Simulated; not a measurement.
# Neighbours in MnBr₂, shell by shell

MnBr₂ (space group P3̄m1, No. 164), a = 3.869 Å and c = 6.518 Å. This is the relaxed structure, by r²SCAN.

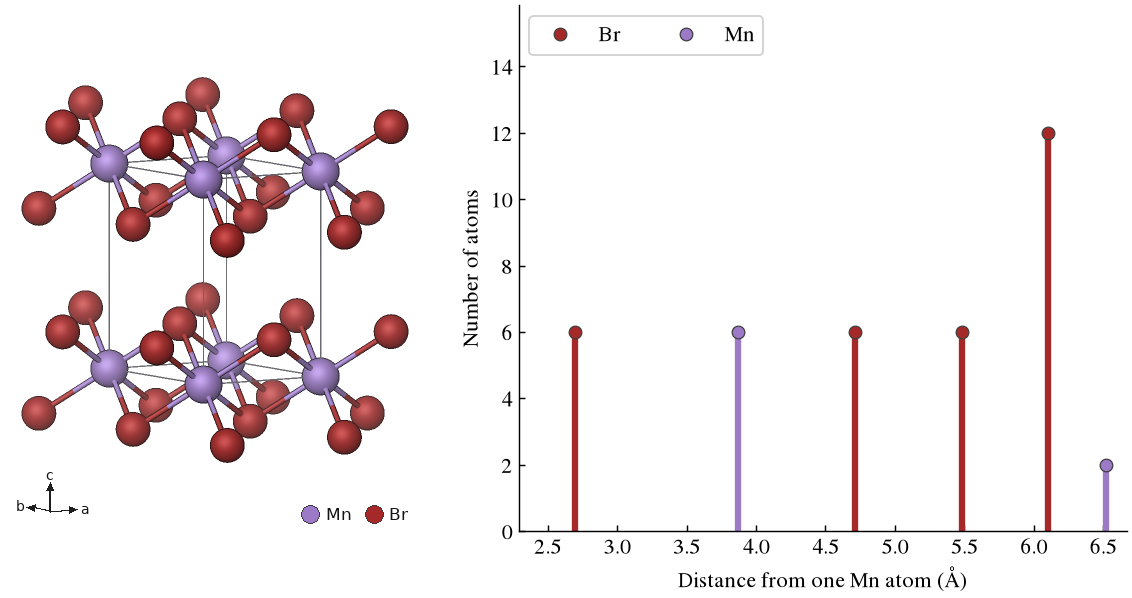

Counting outward from one Mn, the atoms come in shells: 6 Br at 2.70 Å, 6 Mn at 3.87 Å, 6 Br at 4.72 Å and 6 Br at 5.49 Å. These are the distances at which a pair distribution function of the crystal peaks. The nearest other Mn atoms lie 3.87 Å away, 1.44 times as far as the first shell.

| distance (Å) | element | atoms |
| --- | --- | --- |
| 2.695 | Br | 6 |
| 3.869 | Mn | 6 |
| 4.716 | Br | 6 |
| 5.486 | Br | 6 |
| 6.100 | Br | 12 |
| 6.518 | Mn | 2 |

The run says nothing on whether this crystal structure is the stable one.

Run time: 2.9 min on 1 thread of Arm Neoverse N1, shared host (cell relaxation, r2SCAN, spin-polarised, MnBr2, 3 atoms, k-mesh 8×8×4, cutoff 500 eV).
